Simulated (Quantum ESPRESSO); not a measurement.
# Energy cuts through the bands of monolayer CaHBr

A single sheet of CaHBr, cut from the crystal (space group P4/nmm), with relaxed atoms (a = 3.732 Å in the plane). On the left, the states along lines of the zone; on the right, cuts at fixed wave vector, each scaled to its own maximum. Calculated in Quantum ESPRESSO with the PBEsol functional (a plane-wave cutoff of 544 eV and 8 × 8 × 1 k-points). Zero is the highest filled state on the path.

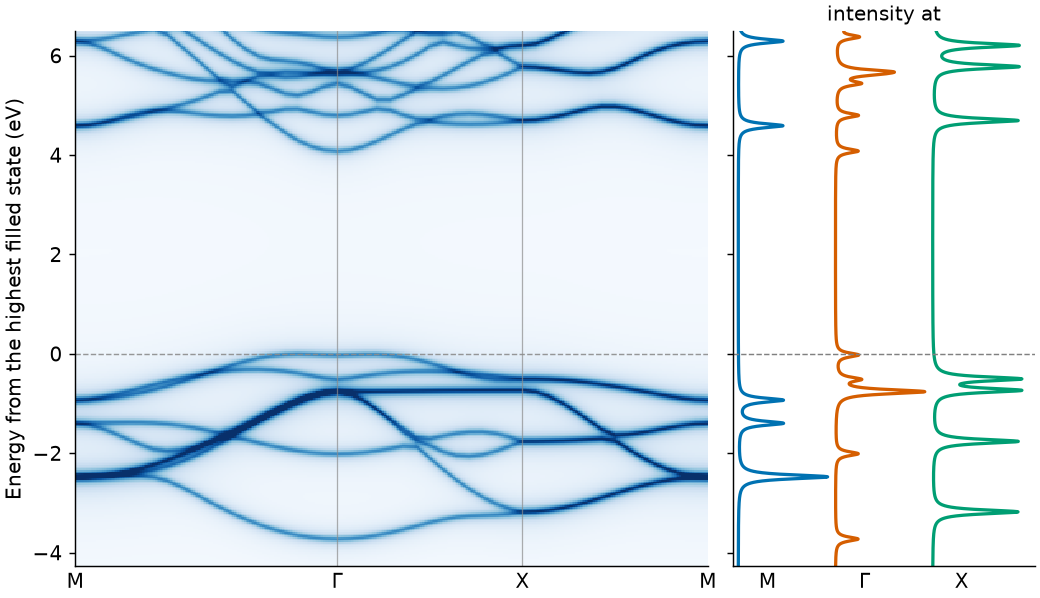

The highest filled state on the path lies between Γ and M, about 15 % of the way from Γ, the lowest empty one at Γ: an indirect gap of 4.08 eV, with 4.10 eV for the smallest vertical step, at Γ. The two differ so little that spin–orbit coupling, another lattice constant or another functional could make the gap direct. The curve at M has its uppermost filled peaks at −0.93 and −1.40 eV.

For this picture levels are drawn 100 meV wide (full width at half height), and joined by number between the computed points, so a crossing can look like a narrow gap; dark means much weight. The map holds no matrix elements and no lifetime beyond the drawn width, so a measured spectrum would differ in brightness. Photoemission itself sees only the part below zero. Whether CaHBr takes this crystal structure at room conditions isn't tested here. Gaps from this functional are too small as a rule. Spin–orbit coupling is left out.

Wall times in the study that this comes from, which may hold more runs than are used here (Quantum ESPRESSO's pw.x, PBEsol, CaHBr, 6 atoms, cutoff 544.2 eV), all on 4 MPI ranks of Arm Neoverse V2, shared host:

| run | k-mesh | wall time |
| --- | --- | --- |
| SCF | 8×8×1 | 32 s |
| bands at fixed density | – | 60 s |

Each time is that of one step. Some steps read the files of earlier runs, which need not all be listed here.

[This study's Quantum ESPRESSO runs used version 7.5.]
